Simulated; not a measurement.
**NH on Ti (100)**

Aim: for Ti, compare the adsorption sites of NH.

Program: an electronic-structure code. Level of theory: DFT PBEsol, scalar-relativistic, plane waves, PAW. These are calculated values, not measurements.

4 further runs of the same task are left out: 1 that didn't finish, 3 set aside as unsound or not needed.

## Step 1: The system as given

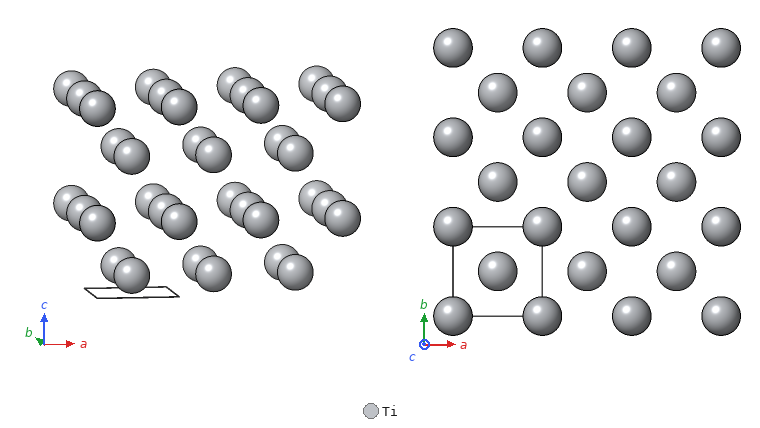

Start, viewed from the side (left, normal up) and from above (right); titanium light grey; 3×3 surface cells (two deep in side views), with atoms on the cell's edges repeated; the outline under the slab is one cell, and the vacuum is left out.

As a file:

```
CELL_PARAMETERS angstrom
2.86791 0.00000 0.00000
0.00000 2.86791 0.00000
0.00000 0.00000 23.08376
ATOMIC_POSITIONS crystal
Ti 0.50000 0.50000 0.36822
Ti 0.00000 0.00000 0.45607
Ti 0.50000 0.50000 0.54829
Ti 0.00000 0.00000 0.62940
```

Miller indices refer to the conventional cell of the relaxed bulk, Fm-3m (No. 225): a = 4.056 Å, b = 4.056 Å, c = 4.056 Å, α = 90.00°, β = 90.00°, γ = 90.00°.

This (100) slab, 6.1 Å thick as cut, with 17 Å of vacuum; its outer planes are Ti (top) and Ti (bottom), was relaxed beforehand with its lower half held: -9893.4354 eV, work function 4.17 eV.

## Step 2: NH at the top (Ti) site

Contents of input.yaml:

```yaml
crystal:
  lattice:
    - [2.8679135953, 0.0, 0.0]
    - [0.0, 2.8679135953, 0.0]
    - [0.0, 0.0, 26.0837634532]
  atoms:
    - { symbol: Ti, position: [0.5, 0.5, 0.3258732205] }
    - { symbol: Ti, position: [0.0, 0.0, 0.4036197143] }
    - { symbol: Ti, position: [0.5, 0.5, 0.4852303263] }
    - { symbol: Ti, position: [0.0, 0.0, 0.5570142872] }
    - { symbol: "N", position: [0.0, 0.0, 0.6459585074] }
    - { symbol: H, position: [0.0351880748, -0.0602085012, 0.6842965333] }
basis:
  ecutwfc: 420
kpoints:
  mp_grid: { grid: [10, 10, 1] }
hamiltonian:
  xc: pbesol
scf:
  occupations: { method: gaussian, width: 0.1 }
output:
  forces: true
  eigenvalues: true
  write_density: true
  write_potential: true
  elf: true
  volumetric_format: npy
relax:
  adjacent_minimum: "off"
  f_tol: 0.03
  max_steps: 70
  constraints: [{ sites: [0, 1] }]
efield:
  axis: 3
  dipole_correction: true
  ramp_width: 0.04
```

The run is started by

```sh
$ dft run input.yaml --threads 2 --pin off --max-ram 5120MiB --backend cpu --events-out ev --progress --plain --runs-dir out
```

What it wrote:

```text
Warning: RAYON_NUM_THREADS=2 ignored (pool sized by the plan → 2); use --threads N
Engine: dft, aarch64-unknown-linux-gnu
Pseudopotentials: kind: paw
Pseudopotential: Ti, paw, valence charge 12, recommended cutoff 420 eV (normal), Ti.paw
Pseudopotential: N, paw, valence charge 5, recommended cutoff 420 eV (normal), N.paw
Pseudopotential: H, paw, valence charge 1, recommended cutoff 420 eV (normal), H.paw
Functional definition: PBEsol
  exchange = pbesol_x
  correlation = pbesol_c
Crystal: 6 atoms, lattice volume = 214.537 Å³
Basis set: ecut = 420 eV, 4187 PW (Γ), exchange–correlation on 40×40×360 points (8 copies of the dense FFT grid, shifted against one another)
Bands: 33, of which v1, the nominal top of the filled ones, is band 27 counted from 1 (26 counted from 0)
Symmetry: 1 space group operations
Space group: P1 (ITA 1), of the structure as read, at distance tolerance 6.0e-5 Å
k-points: 52 of 100 (time reversal used)
Non-local potential: Ti, projectors of the file, l = 0: 3, l = 1: 2, l = 2: 3, l = 3: 1
Non-local potential: N, projectors of the file, l = 0: 2, l = 1: 2, l = 2: 1
Non-local potential: H, projectors of the file, l = 0: 2, l = 1: 1
PAW form: soft (Blöchl's): semilocal exchange-correlation on the pseudo side does not see the compensation charge
PAW frozen core: Ti, regenerated for the run's functional, and the local potential with it (the file was generated under x = pbe(κ = 0.804, μ = 0.2195149727645171), c = pbe(β = 0.06672455060314922))
PAW frozen core: N, regenerated for the run's functional, and the local potential with it (the file was generated under x = pbe(κ = 0.804, μ = 0.2195149727645171), c = pbe(β = 0.06672455060314922))
PAW one-centre angular grid: Ti, 590 points (default); XC on 64 Gauss nodes
PAW one-centre angular grid: N, 110 points (default); XC on 64 Gauss nodes
PAW one-centre angular grid: H, 110 points (default); XC on 64 Gauss nodes
Initial density: superposition of atomic densities (neutral atoms: chi_scale 0, normalization atom), corrected by the library's trained network
Initial wavefunctions: pseudopotential atomic-orbital guess
Functional: x = pbesol(κ = 0.804, μ = 0.12345679012345678), c = pbesol(β = 0.046)
SCF iter   1: F=—  HF=-10286.130164 eV  |F-HF|=—  |Δ(HF+E_count)|=         —  Δρ=1.78e-2  dr2=1.12e1  ethr=1.77e-3  p=-0.031 e·Å  D=-2.58e-2 V/Å  ΔV_dip=0.67 eV  dr2_dipole=6.28e0  V_vac-E_F(+/−)=4.35/3.68 eV  ⟨swp⟩=7.8  Hψ=8108  notcnv=0
efield: sawtooth ramp at fractional position 0.9851 (placed from the atoms, in the widest stretch of the axis that holds none; the zero of the levels goes with the place), width 0.0400; the density the first Hamiltonian is built on has a dipole p = -0.031 e·Å; the dipole correction subtracts the counter field D = -2.58e-2 V/Å, which shifts the + side's vacuum level by +0.67 eV against the − side's; the planar-averaged density in the ramp window peaks in size at 5.1e-5 e/Å³
preconditioner: auto → LDOS  [metal: Δε(μ)=0.021 eV  Ē_g=3.730 eV  σ=0.100 eV  W_gap=0.12  n_scr=16 (ndim 8)  ℏωp=11.9 eV  f_vac=0.540  D(μ)=7.65/eV (n_scr^D=64)  β→1.0]
SCF iter   2: F=—  HF=-10286.019077 eV  |F-HF|=—  |Δ(HF+E_count)|=   1.11e-1  Δρ=8.51e-3  dr2=1.62e0  ethr=1.77e-3  p=0.028 e·Å  D=2.39e-2 V/Å  ΔV_dip=-0.62 eV  dr2_dipole=4.34e-1  V_vac-E_F(+/−)=3.80/4.43 eV  ⟨swp⟩=2.0  Hψ=2380  notcnv=0  defer=31
SCF iter   3: F=—  HF=-10286.003820 eV  |F-HF|=—  |Δ(HF+E_count)|=   1.53e-2  Δρ=2.18e-3  dr2=3.69e-2  ethr=1.77e-3  p=0.018 e·Å  D=1.51e-2 V/Å  ΔV_dip=-0.40 eV  dr2_dipole=1.31e-3  V_vac-E_F(+/−)=3.78/4.18 eV  ⟨swp⟩=2.0  Hψ=1956  notcnv=0  defer=31
SCF iter   4: F=—  HF=-10286.005876 eV  |F-HF|=—  |Δ(HF+E_count)|=   2.06e-3  Δρ=6.63e-4  dr2=8.80e-3  ethr=6.83e-5  p=0.018 e·Å  D=1.53e-2 V/Å  ΔV_dip=-0.40 eV  dr2_dipole=2.63e-3  V_vac-E_F(+/−)=3.81/4.21 eV  ⟨swp⟩=1.5  Hψ=1822  notcnv=0  defer=31
SCF iter   5: F=—  HF=-10286.006114 eV  |F-HF|=—  |Δ(HF+E_count)|=   2.38e-4  Δρ=2.89e-4  dr2=6.61e-4  ethr=1.63e-5  p=0.019 e·Å  D=1.58e-2 V/Å  ΔV_dip=-0.41 eV  dr2_dipole=1.25e-7  V_vac-E_F(+/−)=3.80/4.22 eV  ⟨swp⟩=1.2  Hψ=1740  notcnv=0  defer=31
SCF iter   6: F=—  HF=-10286.006110 eV  |F-HF|=—  |Δ(HF+E_count)|=   4.90e-6  Δρ=7.71e-5  dr2=7.99e-5  ethr=1.22e-6  p=0.018 e·Å  D=1.55e-2 V/Å  ΔV_dip=-0.40 eV  dr2_dipole=1.01e-5  V_vac-E_F(+/−)=3.81/4.21 eV  ⟨swp⟩=2.0  Hψ=2080  notcnv=0  defer=31
SCF iter   7: F=-10286.006115 eV  HF=-10286.006115 eV  |F-HF|=3.51e-7  |Δ(HF+E_count)|=   5.47e-6  Δρ=2.80e-5  dr2=4.95e-6  ethr=4.17e-8  p=0.018 e·Å  D=1.54e-2 V/Å  ΔV_dip=-0.40 eV  dr2_dipole=3.53e-8  V_vac-E_F(+/−)=3.81/4.21 eV  ⟨swp⟩=18.4  Hψ=16595  notcnv=0
SCF 1 converged in 7 iterations: F = -10286.006115 eV  dr2 = 4.95e-6
relax step   1: F+E_penalty+E_count = -10286.00611537 eV  Δ(F+E_penalty+E_count) = +0.000e0 eV  max|allowed force component| = 3.535e0 eV/Å  Δτ_max = 0.0000 Å  (7 SCF iters, dr2 threshold 2.25e-5 eV, accepted)
[... from here on, the SCF cycles and remarks between the steps are left out ...]
relax step   2: F+E_penalty+E_count = -10287.02959478 eV  Δ(F+E_penalty+E_count) = -1.023e0 eV  max|allowed force component| = 3.007e0 eV/Å  Δτ_max = 0.1951 Å  (6 SCF iters, dr2 threshold 1.00e-4 eV, accepted)
relax step   3: F+E_penalty+E_count = -10287.62040268 eV  Δ(F+E_penalty+E_count) = -5.908e-1 eV  max|allowed force component| = 1.825e0 eV/Å  Δτ_max = 0.1949 Å  (12 SCF iters, dr2 threshold 1.00e-4 eV, accepted)
relax step   4: F+E_penalty+E_count = -10287.75368272 eV  Δ(F+E_penalty+E_count) = -1.333e-1 eV  max|allowed force component| = 7.620e-1 eV/Å  Δτ_max = 0.1946 Å  (7 SCF iters, dr2 threshold 1.00e-4 eV, accepted)
relax step   5: F+E_penalty+E_count = -10288.00538240 eV  Δ(F+E_penalty+E_count) = -2.517e-1 eV  max|allowed force component| = 9.979e-1 eV/Å  Δτ_max = 0.1951 Å  (7 SCF iters, dr2 threshold 1.00e-4 eV, accepted)
relax step   6: F+E_penalty+E_count = -10288.33953476 eV  Δ(F+E_penalty+E_count) = -3.342e-1 eV  max|allowed force component| = 1.488e0 eV/Å  Δτ_max = 0.1963 Å  (7 SCF iters, dr2 threshold 1.00e-4 eV, accepted)
relax step   7: F+E_penalty+E_count = -10288.66638219 eV  Δ(F+E_penalty+E_count) = -3.268e-1 eV  max|allowed force component| = 1.065e0 eV/Å  Δτ_max = 0.1962 Å  (6 SCF iters, dr2 threshold 1.00e-4 eV, accepted)
relax step   8: F+E_penalty+E_count = -10288.91996975 eV  Δ(F+E_penalty+E_count) = -2.536e-1 eV  max|allowed force component| = 1.179e0 eV/Å  Δτ_max = 0.1976 Å  (6 SCF iters, dr2 threshold 1.00e-4 eV, accepted)
relax step   9: F+E_penalty+E_count = -10289.18683323 eV  Δ(F+E_penalty+E_count) = -2.669e-1 eV  max|allowed force component| = 1.491e0 eV/Å  Δτ_max = 0.1956 Å  (6 SCF iters, dr2 threshold 1.00e-4 eV, accepted)
relax step  10: F+E_penalty+E_count = -10289.28865725 eV  Δ(F+E_penalty+E_count) = -1.018e-1 eV  max|allowed force component| = 1.940e0 eV/Å  Δτ_max = 0.1919 Å  (6 SCF iters, dr2 threshold 1.00e-4 eV, accepted)
relax step  11: F+E_penalty+E_count = -10289.51674025 eV  Δ(F+E_penalty+E_count) = -2.281e-1 eV  max|allowed force component| = 9.341e-1 eV/Å  Δτ_max = 0.1940 Å  (5 SCF iters, dr2 threshold 1.00e-4 eV, accepted)
relax step  12: F+E_penalty+E_count = -10289.90652820 eV  Δ(F+E_penalty+E_count) = -3.898e-1 eV  max|allowed force component| = 1.733e0 eV/Å  Δτ_max = 0.1948 Å  (5 SCF iters, dr2 threshold 1.00e-4 eV, accepted)
relax step  13: F+E_penalty+E_count = -10290.42290650 eV  Δ(F+E_penalty+E_count) = -5.164e-1 eV  max|allowed force component| = 1.590e0 eV/Å  Δτ_max = 0.1996 Å  (6 SCF iters, dr2 threshold 1.00e-4 eV, accepted)
relax step  14: F+E_penalty+E_count = -10290.56603350 eV  Δ(F+E_penalty+E_count) = -1.431e-1 eV  max|allowed force component| = 1.027e0 eV/Å  Δτ_max = 0.1949 Å  (6 SCF iters, dr2 threshold 1.00e-4 eV, accepted)
relax step  15: F+E_penalty+E_count = -10290.71524137 eV  Δ(F+E_penalty+E_count) = -1.492e-1 eV  max|allowed force component| = 3.146e-1 eV/Å  Δτ_max = 0.1942 Å  (7 SCF iters, dr2 threshold 1.00e-4 eV, accepted)
relax step  16: F+E_penalty+E_count = -10290.80334070 eV  Δ(F+E_penalty+E_count) = -8.810e-2 eV  max|allowed force component| = 2.926e-1 eV/Å  Δτ_max = 0.2000 Å  (9 SCF iters, dr2 threshold 9.28e-6 eV, accepted)
relax step  17: F+E_penalty+E_count = -10290.87170403 eV  Δ(F+E_penalty+E_count) = -6.836e-2 eV  max|allowed force component| = 1.589e-1 eV/Å  Δτ_max = 0.1950 Å  (9 SCF iters, dr2 threshold 8.02e-6 eV, accepted)
relax step  18: F+E_penalty+E_count = -10290.91031428 eV  Δ(F+E_penalty+E_count) = -3.861e-2 eV  max|allowed force component| = 8.509e-2 eV/Å  Δτ_max = 0.2000 Å  (9 SCF iters, dr2 threshold 7.45e-6 eV, accepted)
relax step  19: F+E_penalty+E_count = -10290.92031246 eV  Δ(F+E_penalty+E_count) = -9.998e-3 eV  max|allowed force component| = 3.133e-2 eV/Å  Δτ_max = 0.1482 Å  (9 SCF iters, dr2 threshold 2.08e-6 eV, accepted)
relax step  20: F+E_penalty+E_count = -10290.92068766 eV  Δ(F+E_penalty+E_count) = -3.752e-4 eV  max|allowed force component| = 5.855e-2 eV/Å  Δτ_max = 0.0344 Å  (9 SCF iters, accepted)
relax step  21: F+E_penalty+E_count = -10290.92089142 eV  Δ(F+E_penalty+E_count) = -2.038e-4 eV  max|allowed force component| = 1.721e-2 eV/Å  Δτ_max = 0.0079 Å  (7 SCF iters, accepted)
WARN: The output density's exchange-correlation potential varies sharply where the density is thin. Do not read a vacuum level from v_tot or v_xc, or from such a field of the output density. On a cell that repeats whose density bears no net charge and no dipole along the vacuum's axis use v_es (v_loc + v_h of the components); under efield.dipole_correction with no amplitude use v_es + v_field, which holds any external_charges[].barrier, or the levels of the report's work_function block, which leave it out; under a non-zero efield.amplitude the vacuum is tilted and has no level; on a cell that repeats and bears such a dipole with no correction it is tilted too, and efield.dipole_correction with no amplitude gives each side of its ramp a level where efield: is served; in a cell that repeats whose density bears a net charge (total_charge, or a fill off its count) it is curved and has none; of a slab under crystal.periodic whose density bears no net charge use v_es, which has a level on each side, short of where the two are joined; of another it falls or rises all the way out and has none; of a slab beside external_charges read slab_vacuum_level instead, which it has where they leave it neutral. The grid or the basis barely resolves most such structure, and the values can differ between equally converged runs; as a rule a tighter scf.convergence.dr2_threshold does not remove it. Where the density itself ripples (under the LDA too) a higher basis.ecutwfc lessens it. The files hold the spikes' plane waves up to the density's cutoff. Files: v_tot_of_output_density and the like, and their columns of v_z.tsv (output.write_potential); v_xc_of_output_density and the like, and their columns of v_comp_z.tsv (output.write_potential_components). Measured: with its Gaussian average of σ = 0.25 Å subtracted twice, the exchange-correlation potential is over 0.1 eV at 533 of the grid points where the equally averaged density (valence and model cores) is under 1e-3 e/Å³, and 0.424 eV at the most among them, at an averaged density of 4.6e-8 e/Å³. The input density's (outcome.potential() and, of a run that writes arrays, v_tot and v_xc) is over 0.1 eV, so measured, at 6 points of its own thin density, 0.112 eV at the most. See output.write_potential in the manual, Limitations
SCF converged after 7 iterations
Free energy (F): -10290.920891 eV
Harris-Foulkes:  -10290.920891 eV  (|F-HF|=2.61e-8)
Internal energy: -10290.884637 eV  (E = F + TS)
E sigma→0 (E₀):  -10290.902764 eV
Entropy (-TS):   -0.036254 eV (-6.042 meV/atom)
Fermi energy:    2.846752 eV
Dipole field:    D = 0.078178 V/Å  (p = 0.092688 e·Å, saw-weighted, corrected)
Work function:   Φ+ = 2.1932 eV   Φ− = 4.2323 eV
Levels:          The Fermi level and band energies are counted from a zero that moves with the ramp; work functions are not
--- Per-component energies (eV) ---
  E_band       = -1173.704247
  E_kinetic    = 1237.395449
  E_local      = -66029.498464  (includes V_loc(G=0)·N_el)
  E_nonlocal   = 85.368655
  E_hartree    = 32402.227502
  E_xc         = -455.177113
  E_vxc        = -573.570775  (∫ρ·V_xc dr)
  E_paw        = -4213.702291  (= ΣΔE_a)
  E_vpaw       = -702.856887  (= ΣTr[D̂ρ^β])
  E_aug_tail   = -0.000706  (compensation charges beyond the density's cutoff)
  E_efield     = 0.003623  (sawtooth field / dipole correction)
  E_vefield    = 5.052420  (∫n·V_field dr)
  E_ewald      = 26681.913071
  E_core_change = 0.585636  (= ΣΔE_core)
  E_smearing   = -0.036254  (= −TS)
  E_closure    = -0.000000  (closes the sum)
  Σ components = -10290.920891   (vs F -10290.920891, Δ=0.00e0)
--- Forces (eV/Å), atoms counted from 1 ---
  atom   1  Ti    -0.00011257     0.00008351     0.62289700
  atom   2  Ti    -0.00054126     0.00041123    -0.62285720
  atom   3  Ti    -0.00029226     0.00014486    -0.00071530
  atom   4  Ti     0.00019611    -0.00006033     0.00804305
  atom   5  N      0.00012510    -0.00016127    -0.01720787
  atom   6  H      0.00061712    -0.00041181     0.00981061
  max |Σ_I F_I| component: 2.97e-5 eV/Å
--- Band table (eV; the first three rows and the last of 52) ---
  k-point 0: bands = ["-53.8640", "-53.7519", "-53.4962", "-53.4031", "-30.3697", "-30.2614", "-30.0684", "-30.0684", "-29.9319", "-29.8669", "-29.8669", "-29.6435", "-29.6435", "-29.6105", "-29.5343", "-29.5343", "-14.5685", "-5.8586", "-2.5542", "-1.0604", "0.0759", "0.1030", "0.1030", "0.9275", "1.5293", "2.4446", "2.7255", "2.8797", "3.2974", "3.9113", "3.9113", "4.2062", "4.4427"]
[... 3 lines left out ...]
--- Relaxed structure (21 steps of the walk, 21 accepted, 0 SCFs on fresh bases) ---
  F+E_penalty+E_count = -10290.92089142 eV   max|allowed force component| = 1.721e-2 eV/Å
  atoms:
    - { symbol: Ti, position: [0.5, 0.5, 0.32587322049999995] }
    - { symbol: Ti, position: [0.0, 0.0, 0.40361971429999993] }
    - { symbol: Ti, position: [0.49986090238243663, 0.5001045749554555, 0.48358606651091834] }
    - { symbol: Ti, position: [-0.00022743009967418835, 0.0001643479527504752, 0.5600529646215875] }
    - { symbol: N, position: [0.49976572183425494, -0.4998287992889379, 0.5804401999150192] }
    - { symbol: H, position: [0.49953921679164454, -0.4996791180602492, 0.6206682951860913] }
```

Wall time 9.4 min (2 threads of Arm Neoverse V1, shared host); peak memory 0.6 GiB.

Step by step:

```csv
step,energy from step 1 (eV/cell),largest force component (eV/Å)
1,0.0000,3.5348
2,-1.0235,3.0073
3,-1.6143,1.8251
4,-1.7476,0.7620
5,-1.9993,0.9979
6,-2.3334,1.4877
7,-2.6603,1.0649
8,-2.9139,1.1785
9,-3.1807,1.4911
10,-3.2825,1.9397
11,-3.5106,0.9341
12,-3.9004,1.7325
13,-4.4168,1.5900
14,-4.5599,1.0273
15,-4.7091,0.3146
16,-4.7972,0.2926
17,-4.8656,0.1589
18,-4.9042,0.0851
19,-4.9142,0.0313
20,-4.9146,0.0585
21,-4.9148,0.0172
```

Step 1 is the start.

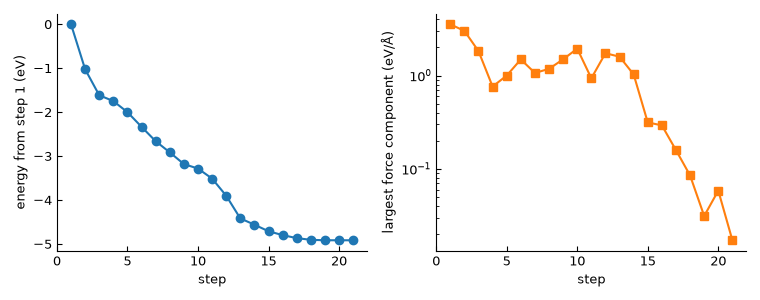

Energy and largest force along the relaxation.

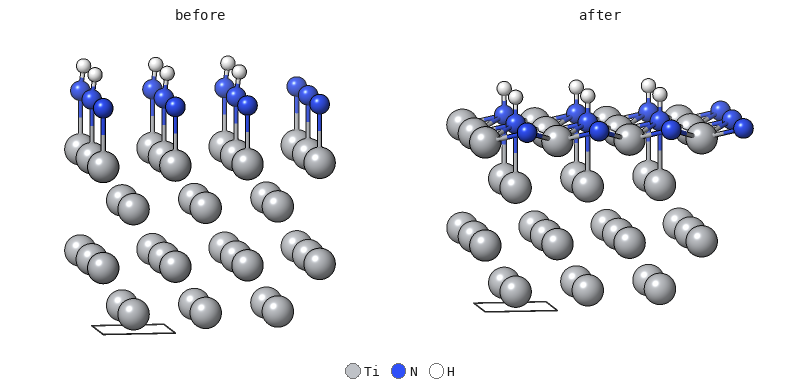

Before and after, at one scale.

The cell repeats along c, and a dipole correction in the vacuum removes the field between the copies.

Atoms 1, 2, counted from 1, stay fixed.

From the log: work function 2.19 eV (top face), 4.23 eV (bottom face); dipole along +c 0.093 e·Å per cell.

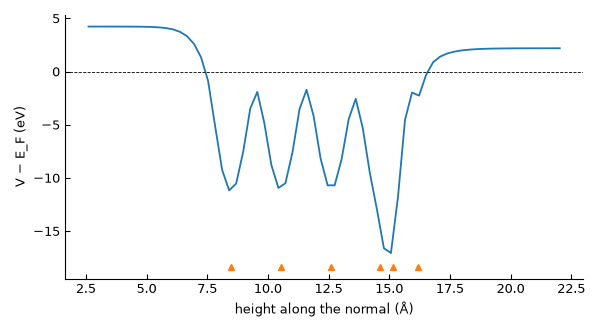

Plane-averaged electrostatic potential energy of an electron across the slab, counted from the Fermi level; triangles mark the atomic planes. The flat parts are the vacuum levels.

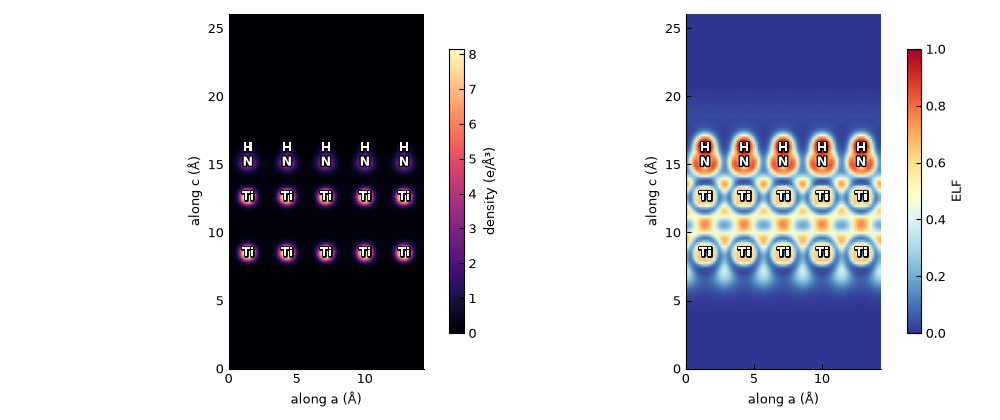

Density (left) and ELF (right) in a lattice plane of the grid's cell (edges 2.87 and 26.08 Å, at 0.500 of the third edge), which holds Ti and N and H. Only atoms in the plane are labelled; the density scale stops at 8.15 e/Å³. Both are smooth fields of the valence electrons: close to the nuclei they are not physical.

The highest ELF values outside the cores: 0.99 at H; 0.85 beside N, off the lines to its neighbours, 0.7 Å from N; 0.85 on the N–Ti line, 0.7 Å from N.

(Part 1 of 3 ends here.)
